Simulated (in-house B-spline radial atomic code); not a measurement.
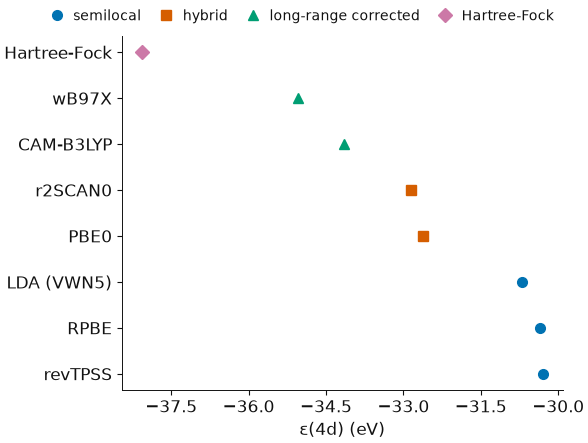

System: the Cd²⁺ ion, configuration [Kr] 4d10. All runs are scalar-relativistic, spin-polarised and spherical, computed with an in-house B-spline radial code (spin-free X2C). Hartree-Fock is the average over the configuration. The plot shows the eigenvalue (eV) of the 4d orbital by 8 methods.

### How much do the methods differ, and in which order?

The deepest is Hartree-Fock (−38.1) and the shallowest revTPSS (−30.3), a spread of 7.76 eV. In order (eV): Hartree-Fock (−38.1), wB97X (−35.0), CAM-B3LYP (−34.1), r2SCAN0 (−32.9), PBE0 (−32.6), LDA (VWN5) (−30.7), RPBE (−30.4), revTPSS (−30.3). On the whole, exact exchange removes self-interaction and deepens occupied levels. The measured ionisation energy (NIST) is 37.5 eV, and minus the eigenvalue comes closest to it for Hartree-Fock.

Timing: 8 timed runs behind this took 0.22 to 1.1 s of wall time each (median 0.45 s), on one thread (processor not recorded).
